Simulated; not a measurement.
Input

```
crystal:
  lattice:
    - [0.0, 3.0024314232, 3.0024314232]
    - [3.0024314232, 0.0, 3.0024314232]
    - [3.0024314232, 3.0024314232, 0.0]
  atoms:
    - { symbol: Ho, position: [0.0, 0.0, 0.0], spin: 4.0 }
    - { symbol: Sb, position: [0.5, 0.5, 0.5] }
hamiltonian:
  xc: lda
  pseudopotentials: { kind: paw }
magnetization:
  spin_polarized: true
kpoints:
  mp_grid: { grid: [8, 8, 8] }
scf:
  occupations: { method: fermi_dirac, width: 0.05 }
output:
  forces: true
  stress: true
  eigenvalues: true
  write_density: true
  write_potential: true
  elf: true
  volumetric_format: npy
```

Run with:

```sh
dft run input.yaml --threads 2 --pin off --max-ram 5632MiB --backend cpu --events-out ev --progress --plain --runs-dir out
```

Below, planes, directions and counts refer to the conventional cell (a = 6.00 Å, b = 6.00 Å, c = 6.00 Å, α = 90.00°, β = 90.00°, γ = 90.00°).

Space group Fm-3m; the SCF solution may not be the lowest one; no Hubbard U on the f states and no spin–orbit coupling; the program warned that a lower state may break the symmetry and an open shell was started evenly filled; spin-polarised.

These are results of Kohn-Sham DFT of a periodic cell, LDA, built-in PAW, not measurements.

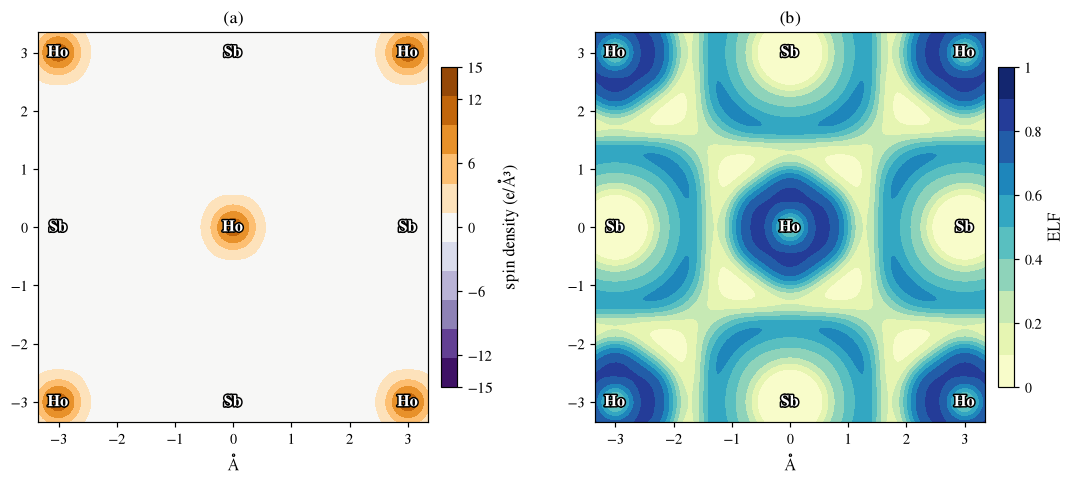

HoSb. (a) spin density (up minus down); (b) electron localisation function on the (010) plane of the conventional cell.

Core electrons are frozen (PAW), and the valence fields are smoothed inside the atomic spheres.

Question: Read the bonding off the picture.

Answer: The plane passes through Ho and Sb nuclei.
Ho–Sb (3.00 Å): the ELF peaks at about 0.55 in the valence shell of Sb, 1.3 Å from its nucleus, and drops to about 0.20 between the two atoms: no localised pair shows between them.
The features right at Ho lie inside the PAW spheres, where the map follows smoothed inner orbitals and isn't to be read closely.
The spin density sits on Ho: +3.7 μB (×4) in one cell of 8 atoms: parallel moments, as they must be, since the calculation's own cell holds one magnetic site. The cell of the calculation (2 atoms) carries 3.7 μB of net spin moment.

Cost: the LDA single point behind this (2 atoms in its input) needed 9.7 s of wall time on 2 threads of Intel Xeon 6975P-C (Granite Rapids), with a peak memory of 0.41 GiB. The host was shared, and the program was a development build.
